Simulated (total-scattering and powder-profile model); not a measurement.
# TiCdO₃: how vibrations blur the distances

TiCdO₃ (space group Pnma, No. 62), a = 5.487 Å, b = 7.718 Å and c = 5.370 Å (computed by DFT). G(r) was computed for X-rays from the same positions with three strengths of thermal motion, and cut at Q = 24 Å⁻¹.

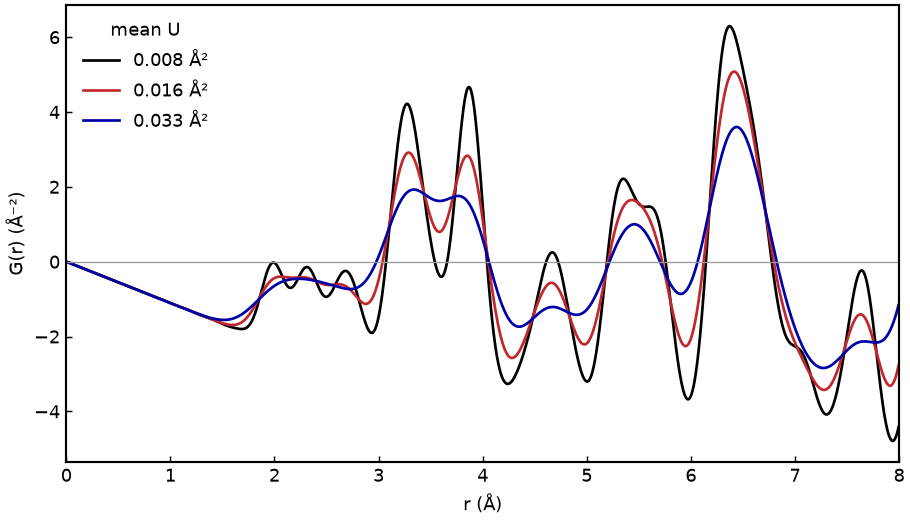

The highest peak shown, at 6.37 Å, sinks from 6.3 to 3.6 Å⁻² as the mean square displacement of the atoms (along one direction) goes from 0.008 to 0.033 Å². A pair's distance spreads by the displacements of both atoms, so its peak has the variance Uᵢ + Uⱼ; the number of pairs, and with it the area, stays. The model lets near neighbours move partly together, which keeps the first peaks sharper than the far ones. The run says nothing on whether this crystal structure is the stable one.
